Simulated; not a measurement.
**Sensitivity of the G0W0 gap of BaS (Fm-3m)**

A base run on BaS (Fm-3m), then changed inputs.

Main program and level: unnamed code; G0W0 on PBE, plane waves, PAW; PAW set soft_1.

**1. Set-up**

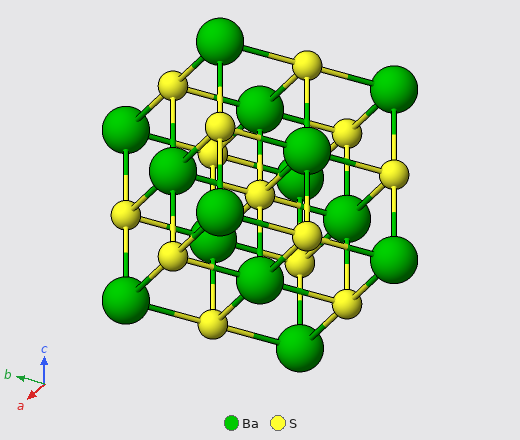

Start, viewed from a free direction; barium green, sulfur yellow. This picture shows the conventional cell, with its axes. Some periodic images of atoms are drawn too.

The cell and positions come from the Crystallography Open Database and are kept as given unless a step says otherwise. Spin-orbit coupling is left out unless a step names it.

**2. The base run: 4×4×4 mesh, 68 empty bands, screening to 60 eV, PAW set soft_1 files**

Now the one-shot GW correction: screening in the RPA, then the self-energy of the levels asked for. This step takes PAW set soft_1 files.

The input, input.yaml:

```yaml
crystal:
  lattice:
    - [0.0, 3.19375, 3.19375]
    - [3.19375, 0.0, 3.19375]
    - [3.19375, 3.19375, 0.0]
  atoms:
    - { symbol: Ba, position: [0.0, 0.0, 0.0] }
    - { symbol: S, position: [0.5, 0.5, 0.5] }
kpoints:
  mp_grid: { grid: [4, 4, 4] }
hamiltonian:
  xc: pbe
  pseudopotentials: { kind: paw, paw: { folder: soft_1 } }
scf:
  occupations: { method: fixed }
gw:
  n_empty_bands: 68
  ecut_chi: 60
  qp_bands: [v2, c2]
  qp_kpoints: band_edges
  screening: { model: contour_deformation }
```

On the command line:

```
dft run input.yaml --threads 24 --pin off --max-ram 82944MiB --backend cuda --events-out ev --progress --plain --runs-dir out --devices 1 --max-vram 78GiB
```

Numbers of over 12 decimals in the logs are rounded to 6 here.

Log:

```text
GPUs: using 1 of 1 available (devices: 1).
Engine: dft, aarch64-unknown-linux-gnu
Pseudopotentials: kind: paw
Pseudopotential: Ba, paw, valence charge 10, recommended cutoff 420 eV (normal), soft_1/Ba.paw
Pseudopotential: S, paw, valence charge 6, recommended cutoff 420 eV (normal), soft_1/S.paw
Functional definition: PBE
  parameter kappa = 0.804
  parameter beta = 0.066725
  exchange = pbe_x(kappa = kappa, mu = beta*pi^2/3)
  correlation = pbe_c(beta = beta)
device memory: the entry about to start is reckoned to put 2.0 GiB on a device that reports 182.5 GiB free (of which the cap on the GPU budget leaves the run 78.0 GiB)
GPU FFT provider: cuFFT
GPU libraries: cuBLAS 13.8.1, cuFFT 12.4.0, cuSOLVER 12.3.2
GPU matrix products: emulated (plane waves: as basis.precision tells), large ones in fixed point in workspaces of 1.00 GiB
Crystal: 2 atoms, lattice volume = 65.153 Å³
Basis set: ecut = 420 eV, 1243 PW (Γ)
Bands: 12, of which v1, the nominal top of the filled ones, is band 8 counted from 1 (7 counted from 0)
Symmetry: 48 space group operations
Space group: Fm-3m (ITA 225), of the structure as read, at distance tolerance 4.0e-5 Å
k-points: 8 of 64
Non-local potential: Ba, projectors of the file, l = 0: 3, l = 1: 2, l = 2: 2, l = 3: 2
Non-local potential: S, projectors of the file, l = 0: 2, l = 1: 2, l = 2: 1
PAW form: soft (Blöchl's): semilocal exchange-correlation on the pseudo side does not see the compensation charge
PAW one-centre angular grid: Ba, 194 points (default); XC on 64 Gauss nodes
PAW one-centre angular grid: S, 110 points (default); XC on 64 Gauss nodes
Initial density: superposition of atomic densities (chi_scale 0.1, normalization cell, long waves kept (reshape's long-wave potential 0.00 eV rms))
Initial wavefunctions: pseudopotential atomic-orbital guess
GPU buffer pool allocated for 32768 grid points (all kernels)
GPU transforms: local potential and band sums: pruned to the plane-wave sphere, on 30×32×32
Functional: x = pbe(κ = 0.804, μ = 0.219515), c = pbe(β = 0.066725)
SCF iter   1: F=—  HF=-6856.108006 eV  |F-HF|=—  |Δ(HF+E_count)|=         —  Δρ=2.16e-2  dr2=4.94e-1  ethr=3.10e-3  ⟨swp⟩=5.5  Hψ=562  notcnv=0  defer=10
preconditioner: auto → none  [insulator: Δε(μ)=1.834 eV  Ē_g=11.949 eV  n_scr=14 (ndim 8)  ℏωp=17.2 eV  f_vac=0.000  ε∞_Penn≈3.1]
SCF iter   2: F=—  HF=-6856.002730 eV  |F-HF|=—  |Δ(HF+E_count)|=   1.05e-1  Δρ=8.94e-3  dr2=9.05e-2  ethr=3.08e-3  ⟨swp⟩=3.9  Hψ=253  notcnv=0  defer=13
SCF iter   3: F=—  HF=-6856.012124 eV  |F-HF|=—  |Δ(HF+E_count)|=   9.39e-3  Δρ=4.85e-3  dr2=1.70e-2  ethr=5.66e-4  ⟨swp⟩=2.0  Hψ=140  notcnv=0  defer=12
SCF iter   4: F=—  HF=-6856.016046 eV  |F-HF|=—  |Δ(HF+E_count)|=   3.92e-3  Δρ=9.22e-4  dr2=9.00e-4  ethr=1.06e-4  ⟨swp⟩=2.4  Hψ=143  notcnv=0  defer=12
[...]
E_nonlocal   = 127.501678
  E_hartree    = 126.813224
  E_xc         = -288.117870
  E_vxc        = -212.088604  (∫ρ·V_xc dr)
  E_paw        = -5803.861720  (= ΣΔE_a)
  E_vpaw       = -51.606486  (= ΣTr[D̂ρ^β])
  E_aug_tail   = -0.000002  (compensation charges beyond the density's cutoff)
  E_ewald      = -850.237565
  E_smearing   = -0.000000  (= −TS)
  E_closure    = -0.000000  (closes the sum)
  Σ components = -6856.016641   (vs F -6856.016641, Δ=0.00e0)
--- Band table (eV; the first three rows and the last of 8) ---
  k-point 0: bands = [... 4 lower, -4.4796, 5.8086, 5.8086, 5.8086, 9.4954, 9.7703, 9.7703, 9.7703]
  k-point 1: bands = [... 4 lower, -3.6884, 4.7127, 5.2296, 5.2296, 9.9301, 10.6110, 10.6110, 11.2753]
  k-point 2: bands = [... 4 lower, -3.2288, 3.9527, 4.7957, 4.7957, 11.3587, 11.4422, 12.2154, 12.2154]
  k-point 7: bands = [... 4 lower, -3.8362, 4.7503, 5.3850, 5.3850, 10.1022, 10.1022, 12.1710, 12.7256]
--- G₀W₀: contour deformation, 6 samples at zero and on the imaginary axis and 2 off it, 64 q-points, 68 empty bands' worth ---
  eigenvalues of the whole cell's RPA ε∞ on this k-mesh (on a slab, of 1 + 4πα/V) = 4.6607, 4.6607, 4.6607; static W/v taken at q = 0 is 0.214560
  bands read: the sum over 76 bands ends inside a degenerate multiplet in 3 slots, whose members it reads at an even weight; the widest, k=0: bands 76 to 77 (counted from 1) at 1/2 each
  gw.qp_kpoints: band_edges: 6 of 8 stored k-points solved, in 1 pass; an edge of the gap read off the rows below is read off those points alone
    valence top: of the k-points left out ik 1 came nearest to being solved in a further pass, in band 8 (counted from 1, as in the quasiparticle table): it holds the edge there only if its correction is more favourable than any solved in that band by at least 0.579 eV; those differ by 0.115 eV
    conduction bottom: of the k-points left out ik 4 came nearest to being solved in a further pass, in band 9 (counted from 1, as in the quasiparticle table): it holds the edge there only if its correction is more favourable than any solved in that band by at least 1.213 eV; those differ by 0.322 eV
    ik  band        ε_KS         Σx   Σc(E_QP)       V_xc       Z   E_QP_lin       E_QP  E_QP is
     0     7      5.8086   -17.6004     2.4670   -14.5689  0.7571     5.2383     5.2441  root
     0     8      5.8086   -17.6004     2.4670   -14.5689  0.7571     5.2383     5.2441  root
     0     9      9.4954    -5.5856    -3.6243    -9.6112  0.8076     9.8992     9.8967  root
     0    10      9.7703    -5.4150    -3.8085    -9.9499  0.7999    10.5064    10.4967  root
     2     7      4.7957   -16.7367     2.7055   -13.3514  0.7442     4.1049     4.1160  root
     2     8      4.7957   -16.7367     2.7055   -13.3514  0.7442     4.1049     4.1160  root
     2     9     11.3587    -4.9556    -3.8992    -9.4392  0.7874    11.9491    11.9431  root
     2    10     11.4422    -6.9739    -4.1542   -11.9418  0.7652    12.2764    12.2559  root
[...]
7     7      5.3850   -17.2865     2.5296   -14.0996  0.7581     4.7190     4.7277  root
     7     8      5.3850   -17.2865     2.5296   -14.0996  0.7581     4.7190     4.7277  root
     7     9     10.1022    -5.7881    -3.8212   -10.3166  0.7897    10.8174    10.8095  root
     7    10     10.1022    -5.7881    -3.8212   -10.3166  0.7897    10.8174    10.8095  root
[key lines of the parts left out:]
SCF converged after 7 iterations
Free energy (F): -6856.016641 eV
Fermi energy:    5.808615 eV
```

Wall time 1.6 s (1 × NVIDIA GB200 (shared by 2 runs) with 24 threads of Arm Neoverse V2, shared host); peak memory 1.2 GiB.

Reading the cycles: dr2 is the Hartree energy of the density residual (eV), the measure of convergence; HF is the Harris–Foulkes estimate of the energy, which meets the free energy F at convergence.

This step gave:

```
bands summed                                 : 76
RPA ε∞ on this mesh (eigenvalues)            : 4.661, 4.661, 4.661
plane waves in the screening matrix          : 65
q-points in the mesh                         : 64
G0W0 gap on the mesh                         : 3.233 eV
k of the valence top                         : 0, 0, 0
k of the conduction bottom                   : 0, -0.5, -0.5
starting gap on the mesh                     : 2.202 eV
Z at the valence top                         : 0.7571
Z at the conduction bottom                   : 0.8096
least direct G0W0 gap on the computed points : 3.368 eV
```

The gap on the mesh goes from 2.20 eV to 3.23 eV, a correction of +1.03 eV. Between the two edge states, bare exchange in place of the xc potential would open the gap by 6.91 eV, and correlation takes back 5.88 eV.

**3. Variant: guard bands**

input.yaml, as its differences from that of step 2:

```diff
@@ -16,4 +16,4 @@
 gw:
-  n_empty_bands: 68
-  ecut_chi: 60
+  n_empty_bands: 105
+  ecut_chi: 80
   qp_bands: [v2, c2]
@@ -21 +21,2 @@
   screening: { model: contour_deformation }
+  n_guard_bands: 0
```

Log:

```text
GPUs: using 1 of 1 available (devices: 1).
[...]
GPU FFT provider: cuFFT
GPU libraries: cuBLAS 13.8.1, cuFFT 12.4.0, cuSOLVER 12.3.2
[...]
Crystal: 2 atoms, lattice volume = 65.153 Å³
Basis set: ecut = 420 eV, 1243 PW (Γ)
Bands: 12, of which v1, the nominal top of the filled ones, is band 8 counted from 1 (7 counted from 0)
[... 1 set-up line as in the run before ...]
[...]
k-points: 8 of 64
[...]
GPU buffer pool allocated for 32768 grid points (all kernels)
[...]
SCF iter   1: F=—  HF=-6856.108006 eV  |F-HF|=—  |Δ(HF+E_count)|=         —  Δρ=2.16e-2  dr2=4.94e-1  ethr=3.10e-3  ⟨swp⟩=5.5  Hψ=562  notcnv=0  defer=10
[...]
SCF iter   7: F=-6856.016641 eV  HF=-6856.016641 eV  |F-HF|=1.12e-9  |Δ(HF+E_count)|=   2.56e-7  Δρ=1.85e-6  dr2=2.37e-9  ethr=6.25e-10  ⟨swp⟩=6.6  Hψ=635  notcnv=0
SCF 1 converged in 7 iterations: F = -6856.016641 eV  dr2 = 2.37e-9
[...]
NSCF: frozen V_eff on 8 k-points
[...]
G₀W₀ screening: q 1/8
[... further progress lines ...]
[...]
SCF converged after 7 iterations
Free energy (F): -6856.016641 eV
[...]
Internal energy: -6856.016641 eV  (E = F + TS)
E sigma→0 (E₀):  -6856.016641 eV
Fermi energy:    5.808615 eV
[...]
--- Band table (eV; the first three rows and the last of 8) ---
  k-point 0: bands = [... 4 lower, -4.4796, 5.8086, 5.8086, 5.8086, 9.4954, 9.7703, 9.7703, 9.7703]
  k-point 1: bands = [... 4 lower, -3.6884, 4.7127, 5.2296, 5.2296, 9.9301, 10.6110, 10.6110, 11.2753]
  k-point 2: bands = [... 4 lower, -3.2288, 3.9527, 4.7957, 4.7957, 11.3587, 11.4422, 12.2154, 12.2154]
  k-point 7: bands = [... 4 lower, -3.8362, 4.7503, 5.3850, 5.3850, 10.1022, 10.1022, 12.1710, 12.7256]
[...]
0     7      5.8086   -17.6004     2.3208   -14.5689  0.7540     5.0884     5.0980  root
     0     8      5.8086   -17.6004     2.3208   -14.5689  0.7540     5.0884     5.0980  root
     0     9      9.4954    -5.5856    -3.6887    -9.6112  0.8066     9.8341     9.8324  root
     0    10      9.7703    -5.4150    -3.9111    -9.9499  0.7988    10.4011    10.3941  root
     2     7      4.7957   -16.7367     2.5790   -13.3514  0.7417     3.9734     3.9894  root
     2     8      4.7957   -16.7367     2.5790   -13.3514  0.7417     3.9734     3.9894  root
     2     9     11.3587    -4.9556    -3.9798    -9.4392  0.7865    11.8663    11.8625  root
     2    10     11.4422    -6.9739    -4.2770   -11.9418  0.7635    12.1468    12.1330  root
[...]
7     7      5.3850   -17.2865     2.3967   -14.0996  0.7553     4.5818     4.5948  root
     7     8      5.3850   -17.2865     2.3967   -14.0996  0.7553     4.5818     4.5948  root
     7     9     10.1022    -5.7881    -3.9259   -10.3166  0.7884    10.7098    10.7047  root
     7    10     10.1022    -5.7881    -3.9259   -10.3166  0.7884    10.7098    10.7047  root
```

Wall time 1.9 s (1 × NVIDIA GB200 (shared by 2 runs) with 24 threads); peak memory 1.1 GiB.

The G0W0 gap on the mesh is 3.298 eV.

Against the base:

```tsv
setting	base	variant
empty bands	68	105
screening cutoff (eV)	60	80
n guard bands	-	0
```

```tsv
quantity	variant	base
starting gap on the mesh	2.202	2.202
G0W0 gap on the mesh	3.298	3.233
least direct G0W0 gap on the computed points	3.430	3.368
Z at the valence top	0.754	0.757
Z at the conduction bottom	0.809	0.810
```

**4. Outcome**

| Property | Result |
| --- | --- |
| base | 3.23 eV, 1.6 s |
| guard bands | 3.30 eV, 1.9 s |

**Reading.** Guard bands: the gap moves by +0.06 eV. The variant differs from the base in empty bands, screening cutoff and n guard bands together, so the change can't be laid to one of them. All runs here use a coarse mesh and modest cutoffs; they test settings and are not final values. The many-body steps are scalar-relativistic: spin-orbit coupling is not in them.

[Paths, hosts, dates, memory and timing lines, banners, echoed tables and standing remarks are left out of the program output.]

[Logs are printed without paths, hosts, clocks, repeated set-up lines and the standing remarks that a program may print on its own settings, such as how far it seeks lower states.]

[Runs of the session that timed out or met a known fault of the program may be left out.]

[Cells called generated may have been cut or substituted from an entry of the Crystallography Open Database or the Materials Project.]

[Hosts, paths, dates, database ids (printed as entryN), source tags and the programs' standing remarks are cut or masked in the printed files.]
